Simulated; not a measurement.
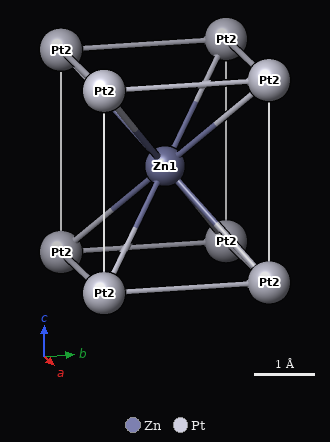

The input geometry (ball-and-stick view of the cell of the calculation, seen slightly off an axis; atoms are numbered from 1 in the order of the input). An atom can appear more than once, as a periodic image. Near neighbours in the periodic cell (some may lie outside the picture): Zn has 8 Pt at 2.68 Å and 4 Zn at 2.86 Å; Pt has 4 Pt at 2.86 Å and 8 Zn at 2.68 Å.

Run report: ZnPt, single-point calculation

The run: single-point calculation of ZnPt (2 atoms in the cell). Method and program: DFT, PBEsol, plane waves, PAW, spin-polarised.

The structure derives from an entry of the Crystallography Open Database. Figures and captions count atoms from 1; the log counts them from 0 in places.

## Input file
```yaml
crystal:
  lattice:
    - [2.8640012945, 0.0, 0.0]
    - [0.0, 2.8640012945, 0.0]
    - [0.0, 0.0, 3.5100015865]
  atoms:
    - { symbol: Zn, position: [0.5, 0.5, 0.5], spin: 0.2 }
    - { symbol: Pt, position: [0.0, 0.0, 0.0], spin: 0.2 }
basis:
  ecutwfc: 420
  ecutrho_ratio: 4
kpoints:
  mp_grid: { grid: [6, 6, 5], shift: [0.5, 0.5, 0.5] }
hamiltonian:
  xc: pbesol
scf:
  occupations: { method: gaussian, width: 0.05 }
output:
  forces: true
  stress: true
magnetization:
  spin_polarized: true
```

Machine: 4 threads of Arm Neoverse V1, 112 GiB of memory available, shared host.

Run as:
```bash
dft run input.yaml --threads 4 --pin off --max-ram 9216MiB --backend cpu --events-out ev --progress --plain --runs-dir out
```

## Output
```
Engine: dft, aarch64-unknown-linux-gnu
Pseudopotentials: kind: paw
Pseudopotential: Zn, paw, valence charge 12, recommended cutoff 420 eV (normal), Zn.paw
Pseudopotential: Pt, paw, valence charge 18, recommended cutoff 420 eV (normal), Pt.paw
Functional definition: PBEsol
  exchange = pbesol_x
  correlation = pbesol_c
Crystal: 2 atoms, lattice volume = 28.791 Å³
Basis set: ecut = 420 eV, 559 PW (Γ), exchange–correlation on 40×40×48 points (8 copies of the dense FFT grid, shifted against one another)
Bands: 20, of which v1, the nominal top of the filled ones, is band 15 counted from 1 (14 counted from 0)
Symmetry: 16 space group operations
Space group: P4/mmm (ITA 123), of the structure as read, at distance tolerance 3.1e-5 Å
Magnetic group: BNS 123.339 (UNI 999), of the structure as read, at distance tolerance 3.1e-5 Å
k-points: 18 of 180
Non-local potential: Zn, projectors of the file, l = 0: 2, l = 1: 2, l = 2: 3, l = 3: 1
Non-local potential: Pt, projectors of the file, l = 0: 3, l = 1: 2, l = 2: 2, l = 3: 1
PAW form: soft (Blöchl's): semilocal exchange-correlation on the pseudo side does not see the compensation charge
PAW frozen core: Zn, regenerated for the run's functional, and the local potential with it (the file was generated under x = pbe(κ = 0.804, μ = 0.2195149727645171), c = pbe(β = 0.06672455060314922))
PAW frozen core: Pt, regenerated for the run's functional, and the local potential with it (the file was generated under x = pbe(κ = 0.804, μ = 0.2195149727645171), c = pbe(β = 0.06672455060314922))
PAW one-centre angular grid: Zn, 590 points (default); XC on 64 Gauss nodes
PAW one-centre angular grid: Pt, 590 points (default); XC on 64 Gauss nodes
Initial density: superposition of atomic densities (chi_scale 0.1, normalization cell)
Starting moments: Σ|m| = 0.4 μB on 2 of 2 sites
Initial wavefunctions: pseudopotential atomic-orbital guess
Functional: x = pbesol(κ = 0.804, μ = 0.12345679012345678), c = pbesol(β = 0.046)
SCF iter   1: F=—  HF=-15666.222688 eV  |F-HF|=—  |Δ(HF+E_count)|=         —  Δρ=4.66e-2 (↑4.66e-2 ↓2.44e-2)  dr2=1.13e0  dr2_m=8.28e-2  M=0.028 μB ∫|m|=0.028 μB  β_m=0.30  ethr=3.10e-3  ⟨swp⟩=5.3  Hψ=2998  notcnv=0
Mixer restart at iter 1: flushing history
preconditioner: auto → none  [insulator: Δε(μ)=0.051 eV  Ē_g=12.479 eV  σ=0.050 eV  W_gap=0.52  n_scr=6 (ndim 8)  ℏωp=32.5 eV  f_vac=0.000  D(μ)=1.14/eV (n_scr^D=6)  ε∞_Penn≈7.8]
SCF iter   2: F=—  HF=-15665.886759 eV  |F-HF|=—  |Δ(HF+E_count)|=   3.36e-1  Δρ=2.04e-2 (↑2.04e-2 ↓1.84e-2)  dr2=1.64e-1  dr2_m=4.37e-2  M=0.014 μB ∫|m|=0.014 μB  β_m=0.38  ethr=3.10e-3  ⟨swp⟩=2.8  Hψ=1518  notcnv=0  defer=32
SCF iter   3: F=—  HF=-15665.849054 eV  |F-HF|=—  |Δ(HF+E_count)|=   3.77e-2  Δρ=9.93e-3 (↑9.93e-3 ↓8.55e-3)  dr2=2.90e-2  dr2_m=1.20e-2  M=0.013 μB ∫|m|=0.013 μB  β_m=0.46  ethr=5.45e-4  ⟨swp⟩=2.4  Hψ=1139  notcnv=0  defer=32
SCF iter   4: F=—  HF=-15665.845991 eV  |F-HF|=—  |Δ(HF+E_count)|=   3.06e-3  Δρ=5.04e-3 (↑2.98e-3 ↓5.04e-3)  dr2=9.91e-3  dr2_m=1.24e-3  M=0.006 μB ∫|m|=0.007 μB  β_m=0.43  ethr=9.68e-5  ⟨swp⟩=2.0  Hψ=1245  notcnv=0  defer=31
SCF iter   5: F=—  HF=-15665.845713 eV  |F-HF|=—  |Δ(HF+E_count)|=   2.78e-4  Δρ=1.30e-3 (↑5.85e-4 ↓1.30e-3)  dr2=3.20e-4  dr2_m=1.30e-4  M=0.003 μB ∫|m|=0.003 μB  β_m=0.59  ethr=3.30e-5  ⟨swp⟩=2.1  Hψ=1476  notcnv=0  defer=30
SCF iter   6: F=—  HF=-15665.845759 eV  |F-HF|=—  |Δ(HF+E_count)|=   4.63e-5  Δρ=1.05e-4 (↑7.69e-5 ↓1.05e-4)  dr2=6.53e-6  dr2_m=4.26e-7  M=0.000 μB ∫|m|=0.000 μB  β_m=0.63  ethr=1.07e-6  ⟨swp⟩=2.6  Hψ=1258  notcnv=0  defer=30
SCF iter   7: F=—  HF=-15665.845755 eV  |F-HF|=—  |Δ(HF+E_count)|=   4.65e-6  Δρ=1.64e-5 (↑1.28e-5 ↓1.64e-5)  dr2=3.51e-8  dr2_m=3.83e-8  M=0.000 μB ∫|m|=0.000 μB  β_m=0.77  ethr=2.18e-8  ⟨swp⟩=2.5  Hψ=1066  notcnv=0  defer=30
SCF iter   8: F=—  HF=-15665.845755 eV  |F-HF|=—  |Δ(HF+E_count)|=   1.42e-7  Δρ=4.04e-6 (↑3.57e-6 ↓4.04e-6)  dr2=9.89e-9  dr2_m=1.38e-9  M=0.000 μB ∫|m|=0.000 μB  β_m=0.89  ethr=1.17e-10  ⟨swp⟩=2.0  Hψ=1242  notcnv=0  defer=30
SCF iter   9: F=—  HF=-15665.845755 eV  |F-HF|=—  |Δ(HF+E_count)|=   8.85e-9  Δρ=8.21e-7 (↑6.44e-7 ↓8.21e-7)  dr2=3.77e-10  dr2_m=6.64e-11  M=0.000 μB ∫|m|=0.000 μB  β_m=0.88  ethr=3.30e-11  ⟨swp⟩=2.1  Hψ=1029  notcnv=0  defer=30
SCF iter  10: F=-15665.845755 eV  HF=-15665.845755 eV  |F-HF|=3.20e-10  |Δ(HF+E_count)|=  1.84e-10  Δρ=5.61e-7 (↑5.61e-7 ↓5.12e-7)  dr2=3.15e-10  dr2_m=6.02e-13  M=0.000 μB ∫|m|=0.000 μB  ethr=1.26e-12  ⟨swp⟩=1.0  Hψ=2052  notcnv=0
SCF 1 converged in 10 iterations: F = -15665.845755 eV  dr2 = 3.15e-10
  greatest PAW one-centre occupation: 1.000 electrons in one spin orbital (limit 2), on the Pt atom at site 1 (counted from 0), in its partial waves of l = 0
```

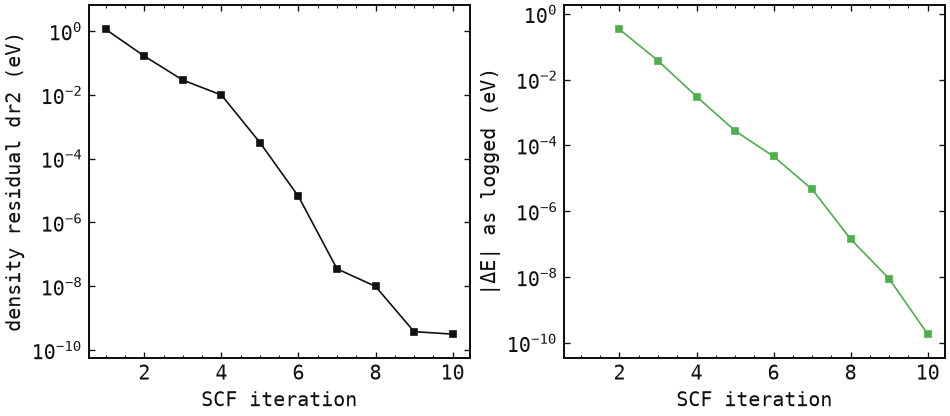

Convergence of the self-consistent field: density residual dr2 and size of the energy change against the SCF iteration. The residual falls at every step.

```
WARN: the starting moments were not kept: the SCF closed with an absolute magnetisation of 6.6e-7 μB, where they sum to 0.4 μB in size (2 sites). That is at most 0.1 of that sum. Measured as dr2_m measures the in/out step, that magnetisation stands 7.6e-14 eV from none, at or under the dr2_threshold of 1.0e-7 eV: it is no larger than a step whose dr2_m would equal this threshold. The system may hold no moment; this SCF shows only that its start led to no more than that. To try another start: raise the starting moments (crystal.atoms[].spin, magnetization.per_species, magnetization.initial_magnetization, or on a non-collinear deck that types none of these the spinor_matrix: blocks that start its atoms; where the total moment is fixed, keep their sum and leave initial_magnetization as it is; typed ones take the place of any that the run laid by itself, positive ones on a crystal's lanthanoids without a Hubbard term where scf.initial_density.shell_occupations: [] is typed) or, if the notice of its spin-set hold's release reads "site moments contracting" or "site moments show no strong build", lengthen the hold (scf.mixing.spin_hold: { on: { confirm: 4 } }). Each may lead to a state that holds a moment. A second SCF, from the converged charge density, with the starting moments and any scf.initial_density.shell_occupations laid on it anew, would have followed, and was not run: the deck does not ask for one (magnetization.retry_lost_moments is false, the default). To let it run, set magnetization.retry_lost_moments: true and run the deck again, where that key's refused combinations let it; where memory then withholds it, that run's warning says so.
SCF converged after 10 iterations
Magnetization: 0.0000 μB (15.0000 up, 15.0000 down)
Absolute magnetization: 0.0000 μB (∫|ρ↑−ρ↓|, with the PAW one-centre terms)
Spin contamination: 0.0000 ħ² per cell (⟨S²⟩ above its minimum at these occupations)
Per-site moments (μB) at R_I (Å): [(9.692630712407258e-8, 1.1054137634927799), (1.4402142265339485e-7, 1.1054137634927799)]
Free energy (F): -15665.845755 eV
Harris-Foulkes:  -15665.845755 eV  (|F-HF|=3.20e-10)
Internal energy: -15665.844267 eV  (E = F + TS)
E sigma→0 (E₀):  -15665.845011 eV
Entropy (-TS):   -0.001488 eV (-0.744 meV/atom)
Fermi energy:    17.438882 eV
--- Per-component energies (eV) ---
  E_band       = -91.453487
  E_kinetic    = 770.592530
  E_local      = -3006.949253  (includes V_loc(G=0)·N_el)
  E_nonlocal   = 816.885901
  E_hartree    = 1184.854411
  E_xc         = -397.061642
  E_vxc        = -356.303735  (∫ρ·V_xc dr)
  E_paw        = -11106.193073  (= ΣΔE_a)
  E_vpaw       = -685.386542  (= ΣTr[D̂ρ^β])
  E_aug_tail   = -0.000162  (compensation charges beyond the density's cutoff)
  E_ewald      = -3929.057314
  E_core_change = 1.084336  (= ΣΔE_core)
  E_smearing   = -0.001488  (= −TS)
  E_closure    = 0.000000  (closes the sum)
  Σ components = -15665.845755   (vs F -15665.845755, Δ=0.00e0)
--- Forces (eV/Å), atoms counted from 1 ---
  atom   1  Zn     0.00000000     0.00000000     0.00000000
  atom   2  Pt    -0.00000000     0.00000000     0.00000000
  max |Σ_I F_I| component: 1.97e-31 eV/Å
--- Stress (GPa, compression-positive) ---
       -4.316780       0.000000       0.000000
        0.000000      -4.316780       0.000000
        0.000000       0.000000      -8.738140
  P = ⅓ Tr σ = -5.7906 GPa (-57.906 kbar)
```

## Summary

- outcome: converged
- space group (tolerance 0.01 Å): P4/mmm (123)
- electrons treated: 30
- free energy: −15665.8458 eV
- Fermi energy: 17.439 eV
- net moment of the cell: 0.00 μB
- integrated absolute moment: 0.00 μB
- pressure: −5.79 GPa
- largest force (length of the vector): under 0.001 eV/Å
- wall time: 0.87 s (CPU time 2.4 s)
- peak memory: 0.3 GiB

## Notes

Settings chosen away from the usual ones: kpoints.mp_grid.shift = [0.5, 0.5, 0.5], magnetization = {"spin_polarized": true}, kpoints.mp_grid.grid = [6, 6, 5]. These settings are looser than, or depart from, a standard set-up, so the numbers are not reference values for this system. Warnings of the run: some starting moments were not kept. Spin–orbit coupling is left out, which matters for Pt.
